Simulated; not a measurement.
# MgNH (triplet): the correlation ladder at distance N1–Mg2 = 2.648 Å, 6-31G, part 2 of 2

Gaussian basis; 6-31G, core rule «outside noble gas», up to 6 orbitals frozen. Earlier steps stand in the parts before.

**12. CASSCF and MRCISD+Q, 4 electrons in 4 orbitals**

Contents of in.yaml:

```yaml
crystal:
  periodic: [false, false, false]
  atoms:
    - {symbol: N, position_ang: [0.000000, 0.000000, 0.545667]}
    - {symbol: Mg, position_ang: [0.000000, 0.000000, -2.102333]}
    - {symbol: H, position_ang: [0.000000, 0.000000, 1.556667]}
basis:
  gaussian: {orbitals: 6-31G}
magnetization: {spin_polarized: false, initial_magnetization: 2}
correlation: {method: fic_mrcisd_q, electrons: outside_noble_gas, active_space: {window: {electrons: 4, orbitals: 4}}}
```

Launch:

```console
dft run in.yaml --threads 1 --pin off --events-out ev --progress --plain --max-ram 2393MiB
```

The program printed (excerpt; [...] marks lines left out):

```text
Functional definition: HF
  name "HF"
  cite "Fock, Z. Phys. 61, 126 (1930) doi:10.1007/BF01340294"
  parent pbe
[...]
296 factors; integrals over basis functions are off by at most 3.4e-4 eV
[...]
mean field -6926.03207647 eV, -254.5269841772 hartree, gradient 3.0e-6 eV, S^2 2.000000; 9 other end points of the search recorded, 0 dependent functions left out
reference -6926.03207647 eV, -254.5269841772 hartree; 11, 9 occupied and 13, 15 virtual orbitals, 296 factors
state -6926.65686870 eV, -254.5499448681 hartree
contracted CI cycle   1: correlation 0.00000000 eV, 0.0000000000 hartree, residual 1.03e1 eV
contracted CI cycle   2: correlation -2.00722484 eV, -0.0737641524 hartree, residual 2.39e0 eV
contracted CI cycle   3: correlation -2.13241832 eV, -0.0783649278 hartree, residual 6.93e-1 eV
contracted CI cycle   4: correlation -2.14345898 eV, -0.0787706648 hartree, residual 2.48e-1 eV
[...]
contracted CI cycle   2: correlation -2.26159868 eV, -0.0831122183 hartree, residual 1.99e0 eV
contracted CI cycle   3: correlation -2.38152135 eV, -0.0875192952 hartree, residual 6.36e-1 eV
contracted CI cycle   4: correlation -2.39331801 eV, -0.0879528148 hartree, residual 2.45e-1 eV
contracted CI cycle   5: correlation -2.39493084 eV, -0.0880120852 hartree, residual 7.40e-2 eV
contracted CI cycle   6: correlation -2.39507955 eV, -0.0880175501 hartree, residual 2.41e-2 eV
contracted CI cycle   7: correlation -2.39509550 eV, -0.0880181361 hartree, residual 8.78e-3 eV
contracted CI cycle   8: correlation -2.39509767 eV, -0.0880182159 hartree, residual 3.13e-3 eV
contracted CI cycle   9: correlation -2.39509794 eV, -0.0880182257 hartree, residual 1.09e-3 eV
state -6926.39211866 eV, -254.5402154835 hartree; corrected -6928.94988146 eV, -254.6342115326 hartree
state -6926.65686870 eV, -254.5499448681 hartree; corrected -6928.99199036 eV, -254.6357590063 hartree
Total energy: -6928.99199036 eV, -254.6357590063 hartree
```

Wall time 1.2 s (1 thread of Arm Neoverse V2, shared host).

From the report: 10 determinants; active occupations 1.98, 1.00, 1.00, 0.02.

**13. CASSCF and NEVPT2, 4 electrons in 4 orbitals**

Edit in.yaml of step 12 so:

```diff
@@ -9,2 +9,2 @@
 magnetization: {spin_polarized: false, initial_magnetization: 2}
-correlation: {method: fic_mrcisd_q, electrons: outside_noble_gas, active_space: {window: {electrons: 4, orbitals: 4}}}
+correlation: {method: sc_nevpt2, electrons: outside_noble_gas, active_space: {window: {electrons: 4, orbitals: 4}}}
```

The command is unchanged.

The program printed (excerpt; [...] marks lines left out):

```text
Functional definition: HF
  name "HF"
  cite "Fock, Z. Phys. 61, 126 (1930) doi:10.1007/BF01340294"
  parent pbe
[...]
296 factors; integrals over basis functions are off by at most 3.4e-4 eV
[...]
mean field -6926.03207647 eV, -254.5269841772 hartree, gradient 3.0e-6 eV, S^2 2.000000; 9 other end points of the search recorded, 0 dependent functions left out
reference -6926.03207647 eV, -254.5269841772 hartree; 11, 9 occupied and 13, 15 virtual orbitals, 296 factors
state -6926.65686870 eV, -254.5499448681 hartree
state -6926.65686870 eV, -254.5499448681 hartree; corrected -6928.25932336 eV, -254.6088339906 hartree
state -6926.39211866 eV, -254.5402154835 hartree
state -6926.39211866 eV, -254.5402154835 hartree; corrected -6928.22440404 eV, -254.6075507293 hartree
state -6926.65686870 eV, -254.5499448681 hartree; corrected -6928.25932336 eV, -254.6088339906 hartree
Total energy: -6928.25932336 eV, -254.6088339906 hartree
```

It took 0.66 s on 1 thread of Arm Neoverse V2, shared host.

From the report: 10 determinants; active occupations 1.98, 1.00, 1.00, 0.02.

**14. Full CI**

Edit in.yaml of step 13 so:

```diff
@@ -9,2 +9,2 @@
 magnetization: {spin_polarized: false, initial_magnetization: 2}
-correlation: {method: sc_nevpt2, electrons: outside_noble_gas, active_space: {window: {electrons: 4, orbitals: 4}}}
+correlation: {method: fci, electrons: outside_noble_gas}
```

Same command.

The program printed (excerpt; [...] marks lines left out):

```text
Functional definition: HF
  name "HF"
  cite "Fock, Z. Phys. 61, 126 (1930) doi:10.1007/BF01340294"
  parent pbe
[...]
498 factors; integrals over basis functions are off by at most 9.6e-8 eV
[...]
mean field -6926.03209143 eV, -254.5269847269 hartree, gradient 3.0e-6 eV, S^2 2.000000; 9 other end points of the search recorded, 0 dependent functions left out
[...]
determinant -6926.03209143 eV, -254.5269847269 hartree, with singles and doubles -6928.91854405 eV, -254.6330599041 hartree
determinant -6924.63553134 eV, -254.4756620901 hartree, with singles and doubles -6927.72112541 eV, -254.5890555808 hartree
6 core orbitals not correlated: weight in the atoms' cores, before any rotation towards them, 1.000 or more for the frozen orbitals, at most 0.000 for the correlated occupied ones
reference -6926.03209143 eV, -254.5269847269 hartree; 5, 3 occupied and 13, 15 virtual orbitals, 498 factors
state -6928.95298370 eV, -254.6343255381 hartree
Total energy: -6928.95298370 eV, -254.6343255381 hartree
```

Run time: 14 s. Hardware: 1 thread of Arm Neoverse V2, shared host; peak memory 0.3 GiB.

From the report: 2,340,352 determinants, symmetry A2.

**15. How many determinants matter**

Natural occupations of the FCI state about the gap (report; correlated orbitals 1 to 10): 1.981, 1.967, 1.845, 0.995, 0.995, 0.059, 0.059, 0.037, 0.030, 0.008. The count of effectively unpaired electrons, Σ n²(2 − n)², is 2.12; a single determinant of this spin has 2.

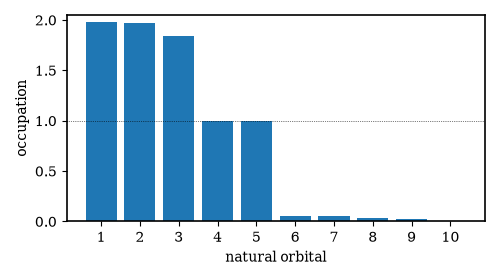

Natural occupations of the FCI state.

**16. All levels against the top one**

The yardstick is full CI for this spin, exact in this basis with these frozen cores. Rows without a time are mean-field rows or come out of runs for another level: lower rungs of the coupled-cluster runs, CASSCF and MRCISD of the multireference runs, or the Hartree-Fock search. The times of RCCSD(T), UCCSD(T) include forces.

Differences are taken before rounding.

| method | energy from the lowest ROHF (meV) | from FCI (meV) | time |
| --- | --- | --- | --- |
| ROHF | 0.0 | +2920.9 |  |
| UHF | -143.1 | +2777.8 | 0.42 s |
| RMP2 | -2134.6 | +786.4 |  |
| UMP2 | -2173.3 | +747.6 |  |
| CISD | -2708.0 | +212.9 | 0.78 s |
| RCCSD | -2887.0 | +33.9 |  |
| UCCSD | -2887.9 | +33.0 |  |
| RCCSD(T) | -2911.0 | +9.9 | 1.2 s |
| UCCSD(T) | -2911.8 | +9.1 | 2.6 s |
| BCCD(T) | -2910.8 | +10.1 | 1.1 s |
| RCCSDT | -2917.8 | +3.1 |  |
| UCCSDT | -2918.8 | +2.2 |  |
| CISDTQ | -2915.8 | +5.1 | 4.3 s |
| RCCSDT(Q) | -2920.5 | +0.4 | 2.9 s |
| UCCSDT(Q) | -2921.5 | -0.5 | 4.5 s |
| RCCSDTQ | -2921.0 | -0.1 | 23 s |
| UCCSDTQ | -2921.9 | -1.0 | 23 s |
| CASSCF pair | -624.8 | +2296.1 |  |
| NEVPT2 pair | -2227.2 | +693.7 | 0.66 s |
| MRCISD pair | -2769.9 | +151.0 |  |
| MRCISD+Q pair | -2959.9 | -39.0 | 1.2 s |
| FCI | -2920.9 | 0 | 14 s |

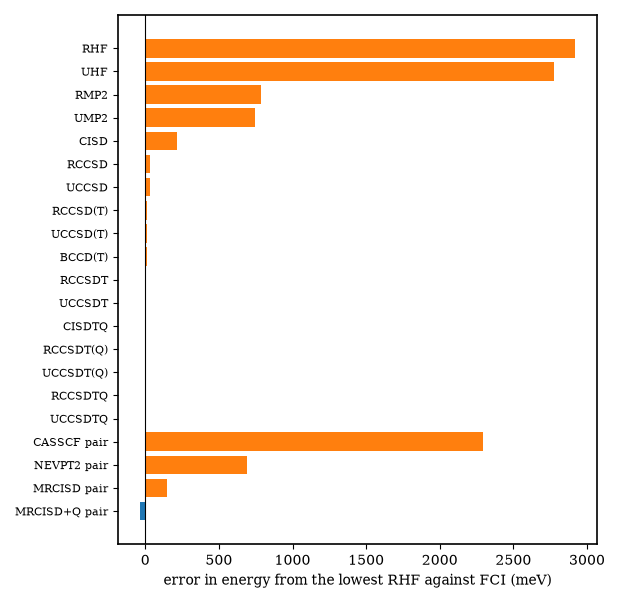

Error of each method against FCI.

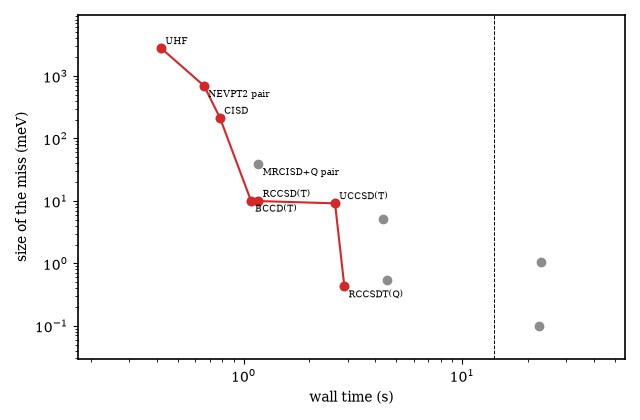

Accuracy for the time spent; red marks the levels that beat every quicker one drawn (of those quicker than the yardstick), and the dashed line is the time of FCI. Only those levels and the largest misses are named. Misses under 0.1 meV are drawn at that value. Times are from a shared host.

**17. Results**

What follows sums up all 2 parts.

| quantity | value |
| --- | --- |
| FCI from the ROHF energy | -2.9209 eV |
| RMP2 from FCI | +786.4 meV |
| UMP2 from FCI | +747.6 meV |
| RCCSD from FCI | +33.9 meV |
| RCCSD(T) from FCI | +9.9 meV |
| UCCSD(T) from FCI | +9.1 meV |
| RCCSDT(Q) from FCI | +0.4 meV |
| UCCSDT(Q) from FCI | -0.5 meV |
| NEVPT2 pair from FCI | +693.7 meV |
| MRCISD+Q pair from FCI | -39.0 meV |
| levels within 1 kcal/mol (43 meV) | RCCSD, UCCSD, RCCSD(T), UCCSD(T), BCCD(T), RCCSDT, UCCSDT, CISDTQ, RCCSDT(Q), UCCSDT(Q), RCCSDTQ, UCCSDTQ, MRCISD+Q pair |
| T1 diagnostic | 0.021 |
| effectively unpaired electrons | 2.12 |

What this shows: RCCSD(T) lands +9.9 meV from the yardstick (0.3 % of the correlation energy). MRCISD+Q pair falls below full CI: the +Q correction isn't variational, and the cores differ from full CI's. One determinant dominates. Of the multireference levels listed MRCISD+Q pair comes nearest in total energy (-39.0 meV), which doesn't show that its space is the better one. These misses are within one basis, not against nature; the frozen cores of restricted and unrestricted runs differ, which can shift their rows.

Levels on UHF freeze UHF's core orbitals, full CI those of ROHF, so the U rows can settle a little off it for that reason alone.

With open shells the CI space here admits some higher excitations, so it is larger than plain CISD.

RCCSDT(Q) reaches 0.4 meV from the reference in 2.9 s, where FCI took 14 s; the quickest level in the cost chart, UHF, takes 0.42 s and misses by 2777.8 meV.
